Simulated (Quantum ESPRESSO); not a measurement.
# MnS (Rambergite): the choice of functional

Aim: see how far moments and order energies of MnS (Rambergite) move with the functional, and what each rung costs.

Calculated with Quantum ESPRESSO 7.5; LDA with U = 4 eV on Mn d (ortho-atomic projectors); plane waves with GBRV 1.5 LDA potentials, no spin-orbit coupling (settings of the first rung).

The database entry behind the starting cell differs from later determinations by our own check (about 0.3 % short against later determinations), so it need not match the best structure at ambient conditions.

## Step 1: Set-up

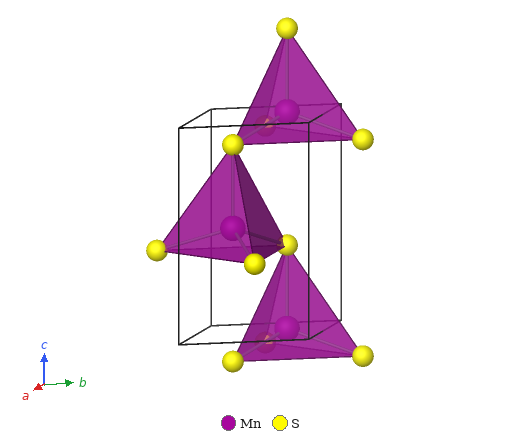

Start, viewed slightly off an axis; manganese purple, sulfur yellow. Some periodic images of atoms are drawn too.

The cell comes from the Crystallography Open Database.

## Step 2: Rung 1, start ferro ++

Contents of pw.in:

```
&CONTROL
  calculation = 'scf'
  prefix = 'pwscf'
  outdir = './tmp'
  pseudo_dir = './pseudo'
  disk_io = 'nowf'
/
&SYSTEM
  ibrav = 0
  nat = 4
  ntyp = 2
  ecutwfc = 40
  ecutrho = 280
  nbnd = 34
  occupations = 'smearing'
  smearing = 'fd'
  degauss = 0.00734986
  nspin = 2
  starting_magnetization(1) = 0.3
  starting_magnetization(2) = 0
/
&ELECTRONS
  conv_thr = 8d-09
  electron_maxstep = 150
  mixing_beta = 0.3
/
ATOMIC_SPECIES
Mn     54.9380 mn_lda_v1.5.uspp.F.UPF
S      32.0600 s_lda_v1.4.uspp.F.UPF
CELL_PARAMETERS angstrom
   3.9760000000    0.0000000000    0.0000000000
  -1.9880000000    3.4433170054    0.0000000000
   0.0000000000    0.0000000000    6.4320000000
ATOMIC_POSITIONS crystal
Mn      0.3333333333    0.6666666667    0.0000000000
Mn      0.6666666667    0.3333333333    0.5000000000
S       0.3333333333    0.6666666667    0.3850000000
S       0.6666666667    0.3333333333    0.8850000000
K_POINTS automatic
6 6 6 0 0 0
HUBBARD {ortho-atomic}
U Mn-3d 4.0000
```

Started as:

```console
$ OMP_NUM_THREADS=1 mpirun -n 2 pw.x -nk 2 -in pw.in > pw.out
```

Output:

```text
Program PWSCF v.7.5 starts

     Message from routine setup:
     using ibrav=0 with symmetry is DISCOURAGED, use correct ibrav instead

     K-points division:     npool     =       2
     Subspace diagonalization in iterative solution of the eigenvalue problem:

     bravais-lattice index     =            0
     lattice parameter (alat)  =       7.5136  a.u.
     unit-cell volume          =     594.2457 (a.u.)^3
     number of atoms/cell      =            4
     number of atomic types    =            2
     number of electrons       =        42.00
     number of Kohn-Sham states=           34
     kinetic-energy cutoff     =      40.0000  Ry
     charge density cutoff     =     280.0000  Ry
     scf convergence threshold =      8.0E-09
     mixing beta               =       0.3000
     number of iterations used =            8  plain     mixing
     Exchange-correlation=  SLA  PZ   NOGX NOGC
                           (   1   1   0   0   0   0   0)
     Hubbard projectors: ortho-atomic
     Hubbard parameters of DFT+U (Dudarev formulation) in eV:
     U(Mn-3d) =  4.0000

     Internal variables: lda_plus_u =T, lda_plus_u_kind = 0

     Internal variables: orbital_resolved =F, hub_pot_fix =F, apply_U = F

     celldm(1)=   7.513551  celldm(2)=   0.000000  celldm(3)=   0.000000
     celldm(4)=   0.000000  celldm(5)=   0.000000  celldm(6)=   0.000000

     crystal axes: (cart. coord. in units of alat)
               a(1) = (   1.000000   0.000000   0.000000 )
               a(2) = (  -0.500000   0.866025   0.000000 )
               a(3) = (   0.000000   0.000000   1.617706 )

     reciprocal axes: (cart. coord. in units 2 pi/alat)
               b(1) = (  1.000000  0.577350 -0.000000 )
               b(2) = (  0.000000  1.154701  0.000000 )
               b(3) = (  0.000000 -0.000000  0.618159 )

     PseudoPot. # 1 for Mn read from file:
     mn_lda_v1.5.uspp.F.UPF
     Pseudo is Ultrasoft + core correction, Zval = 15.0

     PseudoPot. # 2 for S  read from file:
     s_lda_v1.4.uspp.F.UPF
     Pseudo is Ultrasoft + core correction, Zval =  6.0

     atomic species   valence    mass     pseudopotential
     Mn               15.00    54.93800     Mn( 1.00)
     S                 6.00    32.06000     S ( 1.00)

     Starting magnetic structure
     atomic species   magnetization
     Mn              0.300
     S               0.000

     12 Sym. Ops. (no inversion) found ( 6 have fractional translation)

   Cartesian axes

     site n.     atom                  positions (alat units)
         1        Mn     tau(   1) = (  -0.0000000   0.5773503   0.0000000  )
         2        Mn     tau(   2) = (   0.5000000   0.2886751   0.8088531  )
         3        S      tau(   3) = (  -0.0000000   0.5773503   0.6228169  )
         4        S      tau(   4) = (   0.5000000   0.2886751   1.4316700  )

     number of k points=    28  Fermi-Dirac smearing, width (Ry)=  0.0073
                       cart. coord. in units 2pi/alat
        k(    1) = (   0.0000000   0.0000000   0.0000000), wk =   0.0046296
        k(    2) = (   0.0000000   0.0000000   0.1030265), wk =   0.0092593
        k(    3) = (   0.0000000   0.0000000   0.2060531), wk =   0.0092593
        k(    4) = (   0.0000000   0.0000000  -0.3090796), wk =   0.0046296
        k(    5) = (   0.0000000   0.1924501   0.0000000), wk =   0.0277778
        [... 23 further k-points ...]

     Dense  grid:    46931 G-vectors     FFT dimensions: (  45,  45,  72)

     Smooth grid:    20269 G-vectors     FFT dimensions: (  32,  32,  50)

     Check: negative core charge=   -0.000033
     Generating pointlists ...
     new r_m :   0.2502 (alat units)  1.8800 (a.u.) for type    1
     new r_m :   0.2502 (alat units)  1.8800 (a.u.) for type    2

     Initial potential from superposition of free atoms

     starting charge      40.9998, renormalised to      42.0000

     STARTING HUBBARD OCCUPATIONS:

     =================== HUBBARD OCCUPATIONS ===================
     ------------------------ ATOM    1 ------------------------
     Tr[ns(  1)] (up, down, total) =   5.00000  0.00000  5.00000
     Atomic magnetic moment for atom   1 =   5.00000
     [... lines left out ...]
     ------------------------ ATOM    2 ------------------------
     Tr[ns(  2)] (up, down, total) =   5.00000  0.00000  5.00000
     Atomic magnetic moment for atom   2 =   5.00000
     [... lines left out ...]
     Number of occupied Hubbard levels =   10.0000

     Atomic wfc used for Hubbard projectors are orthogonalized

     Starting wfcs are   34 randomized atomic wfcs

     Self-consistent Calculation

     iteration #  1     ecut=    40.00 Ry     beta= 0.30
     Davidson diagonalization with overlap
     ethr =  1.00E-02,  avg # of iterations =  4.6

     =================== HUBBARD OCCUPATIONS ===================
     ------------------------ ATOM    1 ------------------------
     Tr[ns(  1)] (up, down, total) =   4.83873  0.14808  4.98681
     Atomic magnetic moment for atom   1 =   4.69066
     [... lines left out ...]
     ------------------------ ATOM    2 ------------------------
     Tr[ns(  2)] (up, down, total) =   4.83873  0.14808  4.98681
     Atomic magnetic moment for atom   2 =   4.69066
     [... lines left out ...]
     Number of occupied Hubbard levels =    9.9736

     total energy              =    -470.30973450 Ry
     estimated scf accuracy    <       0.97316568 Ry

     total magnetization       =    10.00 Bohr mag/cell
     absolute magnetization    =    10.00 Bohr mag/cell

     iteration #  2     ecut=    40.00 Ry     beta= 0.30
     Davidson diagonalization with overlap
     ethr =  2.32E-03,  avg # of iterations =  1.7

     total energy              =    -470.46985747 Ry
     estimated scf accuracy    <       0.04993598 Ry

     total magnetization       =    10.00 Bohr mag/cell
     absolute magnetization    =    10.00 Bohr mag/cell

     [... further iterations left out ...]

     iteration #  9     ecut=    40.00 Ry     beta= 0.30
     Davidson diagonalization with overlap
     ethr =  4.20E-10,  avg # of iterations =  8.2

     negative rho (up, down):  0.000E+00 8.113E-04

     total energy              =    -470.48316525 Ry
     estimated scf accuracy    <       0.00000006 Ry

     total magnetization       =    10.00 Bohr mag/cell
     absolute magnetization    =    10.00 Bohr mag/cell

     iteration # 10     ecut=    40.00 Ry     beta= 0.30
     Davidson diagonalization with overlap
     ethr =  1.39E-10,  avg # of iterations =  1.5

     negative rho (up, down):  0.000E+00 8.107E-04

     Magnetic moment per site  (integrated on atomic sphere of radius R)
     atom   1 (R=0.250)  charge= 12.8919  magn=  4.3242
     atom   2 (R=0.250)  charge= 12.8919  magn=  4.3242
     atom   3 (R=0.250)  charge=  4.1849  magn=  0.0717
     atom   4 (R=0.250)  charge=  4.1849  magn=  0.0717

     End of self-consistent calculation

     =================== HUBBARD OCCUPATIONS ===================
     ------------------------ ATOM    1 ------------------------
     Tr[ns(  1)] (up, down, total) =   4.95530  0.28049  5.23579
     Atomic magnetic moment for atom   1 =   4.67481
     [... lines left out ...]
     ------------------------ ATOM    2 ------------------------
     Tr[ns(  2)] (up, down, total) =   4.95530  0.28049  5.23579
     Atomic magnetic moment for atom   2 =   4.67481
     [... lines left out ...]
     Number of occupied Hubbard levels =   10.4716

     [... lines left out ...]
     the Fermi energy is     7.4492 ev

!    total energy              =    -470.48316527 Ry
     estimated scf accuracy    <          3.6E-09 Ry
     smearing contrib. (-TS)   =      -0.00000960 Ry
     internal energy E=F+TS    =    -470.48315567 Ry

     The total energy is F=E-TS. E is the sum of the following terms:
     one-electron contribution =    -317.10049836 Ry
     hartree contribution      =     168.93815919 Ry
     xc contribution           =     -69.53654242 Ry
     ewald contribution        =    -252.87415758 Ry
     Hubbard energy            =       0.08988351 Ry

     total magnetization       =    10.00 Bohr mag/cell
     absolute magnetization    =    10.00 Bohr mag/cell

     convergence has been achieved in  10 iterations

=------------------------------------------------------------------------------=
   JOB DONE.
=------------------------------------------------------------------------------=
```

It took 45 s on 2 MPI ranks of Intel Xeon 6975P-C (Granite Rapids), shared host; peak memory 0.4 GiB.

Spin moment in the atom's sphere by atom:

| atom | spin moment in the atom's sphere (μB) |
| --- | --- |
| Mn1 | 4.32 |
| Mn2 | 4.32 |
| S3 | 0.07 |
| S4 | 0.07 |

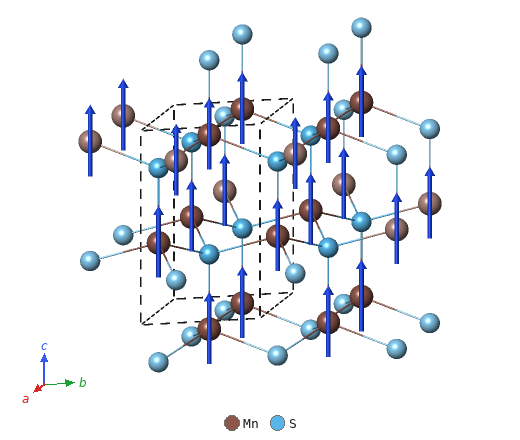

Spin moment in the atom's sphere as arrows, the longest 4.32 μB. Up and down stand for the sign. Arrows give size and sign along the axis of quantisation, drawn up and down the page. 2×2×1 cells are drawn. Some periodic images of atoms are drawn too.

This step gave:

```yaml
magnetization: 10 μB
final_state: ferromagnetic
```

## Step 3: Rung 1, start antiferro +-

Contents of pw.in:

```
&CONTROL
  calculation = 'scf'
  prefix = 'pwscf'
  outdir = './tmp'
  pseudo_dir = './pseudo'
  disk_io = 'nowf'
/
&SYSTEM
  ibrav = 0
  nat = 4
  ntyp = 3
  ecutwfc = 40
  ecutrho = 280
  nbnd = 30
  occupations = 'smearing'
  smearing = 'fd'
  degauss = 0.00734986
  nspin = 2
  starting_magnetization(1) = 0.3
  starting_magnetization(2) = -0.3
  starting_magnetization(3) = 0
/
&ELECTRONS
  conv_thr = 8d-09
  electron_maxstep = 150
  mixing_beta = 0.3
/
ATOMIC_SPECIES
Mn1    54.9380 mn_lda_v1.5.uspp.F.UPF
Mn2    54.9380 mn_lda_v1.5.uspp.F.UPF
S      32.0600 s_lda_v1.4.uspp.F.UPF
CELL_PARAMETERS angstrom
   3.9760000000    0.0000000000    0.0000000000
  -1.9880000000    3.4433170054    0.0000000000
   0.0000000000    0.0000000000    6.4320000000
ATOMIC_POSITIONS crystal
Mn1     0.3333333333    0.6666666667    0.0000000000
Mn2     0.6666666667    0.3333333333    0.5000000000
S       0.3333333333    0.6666666667    0.3850000000
S       0.6666666667    0.3333333333    0.8850000000
K_POINTS automatic
6 6 6 0 0 0
HUBBARD {ortho-atomic}
U Mn1-3d 4.0000
U Mn2-3d 4.0000
```

Output:

```text
     [... lines left out ...]
Program PWSCF v.7.5 starts
     [... lines left out ...]
     number of atoms/cell      =            4
     [... lines left out ...]
     number of electrons       =        42.00
     number of Kohn-Sham states=           30
     kinetic-energy cutoff     =      40.0000  Ry
     charge density cutoff     =     280.0000  Ry
     scf convergence threshold =      8.0E-09
     [... lines left out ...]
      6 Sym. Ops. (no inversion) found
     [... lines left out ...]
     number of k points=    34  Fermi-Dirac smearing, width (Ry)=  0.0073
     [... lines left out ...]
     iteration # 13     ecut=    40.00 Ry     beta= 0.30
     [... lines left out ...]
     Magnetic moment per site  (integrated on atomic sphere of radius R)
     atom   1 (R=0.250)  charge= 12.8971  magn=  4.2758
     atom   2 (R=0.250)  charge= 12.8971  magn= -4.2758
     atom   3 (R=0.250)  charge=  4.1802  magn= -0.0314
     atom   4 (R=0.250)  charge=  4.1802  magn=  0.0314
     [... lines left out ...]
     Tr[ns(  1)] (up, down, total) =   4.94825  0.31197  5.26022
     [... lines left out ...]
     Tr[ns(  2)] (up, down, total) =   0.31197  4.94825  5.26022
     [... lines left out ...]
     the Fermi energy is     7.3429 ev
!    total energy              =    -470.49195758 Ry
     estimated scf accuracy    <          1.6E-09 Ry
     smearing contrib. (-TS)   =      -0.00000075 Ry
     [... lines left out ...]
     total magnetization       =     0.00 Bohr mag/cell
     absolute magnetization    =     9.65 Bohr mag/cell
     convergence has been achieved in  13 iterations
```

Run time: 62 s. Hardware: 2 MPI ranks; peak memory 0.43 GiB; 2 min of CPU time.

Spin moment in the atom's sphere by atom:

| atom | spin moment in the atom's sphere (μB) |
| --- | --- |
| Mn1 | 4.28 |
| Mn2 | -4.28 |
| S3 | -0.03 |
| S4 | 0.03 |

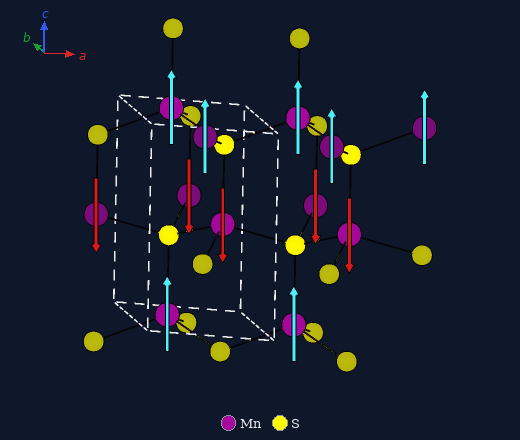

Spin moment in the atom's sphere as arrows, the longest 4.28 μB. Up and down stand for the sign. Arrows give size and sign along the axis of quantisation, drawn up and down the page. The two directions have two colours. 2×1×1 cells are drawn. Some periodic images of atoms are drawn too.

Read from the output:

* magnetization: 0 μB
* final state: antiferromagnetic

## Step 4: Rung 2, start ferro ++

Contents of pw.in:

```
&CONTROL
  calculation = 'scf'
  prefix = 'pwscf'
  outdir = './tmp'
  pseudo_dir = './pseudo'
  disk_io = 'nowf'
/
&SYSTEM
  ibrav = 0
  nat = 4
  ntyp = 2
  ecutwfc = 40
  ecutrho = 280
  nbnd = 34
  occupations = 'smearing'
  smearing = 'fd'
  degauss = 0.00734986
  nspin = 2
  starting_magnetization(1) = 0.3
  starting_magnetization(2) = 0
/
&ELECTRONS
  conv_thr = 8d-09
  electron_maxstep = 150
  mixing_beta = 0.3
/
ATOMIC_SPECIES
Mn     54.9380 mn_pbesol_v1.5.uspp.F.UPF
S      32.0600 s_pbesol_v1.4.uspp.F.UPF
CELL_PARAMETERS angstrom
   3.9760000000    0.0000000000    0.0000000000
  -1.9880000000    3.4433170054    0.0000000000
   0.0000000000    0.0000000000    6.4320000000
ATOMIC_POSITIONS crystal
Mn      0.3333333333    0.6666666667    0.0000000000
Mn      0.6666666667    0.3333333333    0.5000000000
S       0.3333333333    0.6666666667    0.3850000000
S       0.6666666667    0.3333333333    0.8850000000
K_POINTS automatic
6 6 6 0 0 0
HUBBARD {ortho-atomic}
U Mn-3d 4.0000
```

Output:

```text
     [... lines left out ...]
Program PWSCF v.7.5 starts
     [... lines left out ...]
     number of atoms/cell      =            4
     [... lines left out ...]
     number of electrons       =        42.00
     number of Kohn-Sham states=           34
     kinetic-energy cutoff     =      40.0000  Ry
     charge density cutoff     =     280.0000  Ry
     scf convergence threshold =      8.0E-09
     [... lines left out ...]
     12 Sym. Ops. (no inversion) found ( 6 have fractional translation)
     [... lines left out ...]
     number of k points=    28  Fermi-Dirac smearing, width (Ry)=  0.0073
     [... lines left out ...]
     iteration # 12     ecut=    40.00 Ry     beta= 0.30
     [... lines left out ...]
     Magnetic moment per site  (integrated on atomic sphere of radius R)
     atom   1 (R=0.250)  charge= 12.8790  magn=  4.3475
     atom   2 (R=0.250)  charge= 12.8790  magn=  4.3475
     atom   3 (R=0.250)  charge=  4.1918  magn=  0.0456
     atom   4 (R=0.250)  charge=  4.1918  magn=  0.0456
     [... lines left out ...]
     Tr[ns(  1)] (up, down, total) =   4.95633  0.26361  5.21994
     [... lines left out ...]
     Tr[ns(  2)] (up, down, total) =   4.95633  0.26361  5.21994
     [... lines left out ...]
     the Fermi energy is     7.7170 ev
!    total energy              =    -470.18074123 Ry
     estimated scf accuracy    <          4.7E-10 Ry
     smearing contrib. (-TS)   =      -0.00000371 Ry
     [... lines left out ...]
     total magnetization       =    10.00 Bohr mag/cell
     absolute magnetization    =    10.00 Bohr mag/cell
     convergence has been achieved in  12 iterations
```

It took 52 s on 2 MPI ranks; peak memory 0.41 GiB; 1.7 min of CPU time.

Numbers from this step:

```yaml
magnetization: 10 μB
final_state: ferromagnetic
largest_moment: 4.348 μB
```

## Step 5: Rung 2, start antiferro +-

Contents of pw.in:

```
&CONTROL
  calculation = 'scf'
  prefix = 'pwscf'
  outdir = './tmp'
  pseudo_dir = './pseudo'
  disk_io = 'nowf'
/
&SYSTEM
  ibrav = 0
  nat = 4
  ntyp = 3
  ecutwfc = 40
  ecutrho = 280
  nbnd = 30
  occupations = 'smearing'
  smearing = 'fd'
  degauss = 0.00734986
  nspin = 2
  starting_magnetization(1) = 0.3
  starting_magnetization(2) = -0.3
  starting_magnetization(3) = 0
/
&ELECTRONS
  conv_thr = 8d-09
  electron_maxstep = 150
  mixing_beta = 0.3
/
ATOMIC_SPECIES
Mn1    54.9380 mn_pbesol_v1.5.uspp.F.UPF
Mn2    54.9380 mn_pbesol_v1.5.uspp.F.UPF
S      32.0600 s_pbesol_v1.4.uspp.F.UPF
CELL_PARAMETERS angstrom
   3.9760000000    0.0000000000    0.0000000000
  -1.9880000000    3.4433170054    0.0000000000
   0.0000000000    0.0000000000    6.4320000000
ATOMIC_POSITIONS crystal
Mn1     0.3333333333    0.6666666667    0.0000000000
Mn2     0.6666666667    0.3333333333    0.5000000000
S       0.3333333333    0.6666666667    0.3850000000
S       0.6666666667    0.3333333333    0.8850000000
K_POINTS automatic
6 6 6 0 0 0
HUBBARD {ortho-atomic}
U Mn1-3d 4.0000
U Mn2-3d 4.0000
```

Output:

```text
     [... lines left out ...]
Program PWSCF v.7.5 starts
     [... lines left out ...]
     number of atoms/cell      =            4
     [... lines left out ...]
     number of electrons       =        42.00
     number of Kohn-Sham states=           30
     kinetic-energy cutoff     =      40.0000  Ry
     charge density cutoff     =     280.0000  Ry
     scf convergence threshold =      8.0E-09
     [... lines left out ...]
      6 Sym. Ops. (no inversion) found
     [... lines left out ...]
     number of k points=    34  Fermi-Dirac smearing, width (Ry)=  0.0073
     [... lines left out ...]
     iteration # 13     ecut=    40.00 Ry     beta= 0.30
     [... lines left out ...]
     Magnetic moment per site  (integrated on atomic sphere of radius R)
     atom   1 (R=0.250)  charge= 12.8833  magn=  4.3048
     atom   2 (R=0.250)  charge= 12.8833  magn= -4.3048
     atom   3 (R=0.250)  charge=  4.1878  magn= -0.0173
     atom   4 (R=0.250)  charge=  4.1878  magn=  0.0173
     [... lines left out ...]
     Tr[ns(  1)] (up, down, total) =   4.95060  0.29112  5.24172
     [... lines left out ...]
     Tr[ns(  2)] (up, down, total) =   0.29112  4.95060  5.24172
     [... lines left out ...]
     the Fermi energy is     7.6305 ev
!    total energy              =    -470.18850591 Ry
     estimated scf accuracy    <          5.3E-09 Ry
     smearing contrib. (-TS)   =      -0.00000026 Ry
     [... lines left out ...]
     total magnetization       =    -0.00 Bohr mag/cell
     absolute magnetization    =     9.75 Bohr mag/cell
     convergence has been achieved in  13 iterations
```

The job ended after 65 s (2 MPI ranks; peak memory 0.42 GiB; 2.2 min of CPU time).

Numbers from this step:

| Property | Result |
| --- | --- |
| magnetization | 0 μB |
| final state | antiferromagnetic |
| largest moment | 4.305 μB |

[end of part 1 of 3]

[Logs and program files are shortened in this print: banners, set-up blocks, solver, clock and traceback lines can be left out without a mark of their own.]

[Logs are printed without paths, hosts, clocks, repeated set-up lines and the standing remarks that a program may print on its own settings, such as how far it seeks lower states.]

[Hosts, paths, dates, database ids (printed as entryN), source tags and the programs' standing remarks are cut or masked in the printed files.]

[Where a cell is said to come from a database of computed structures, the database is the Materials Project.]
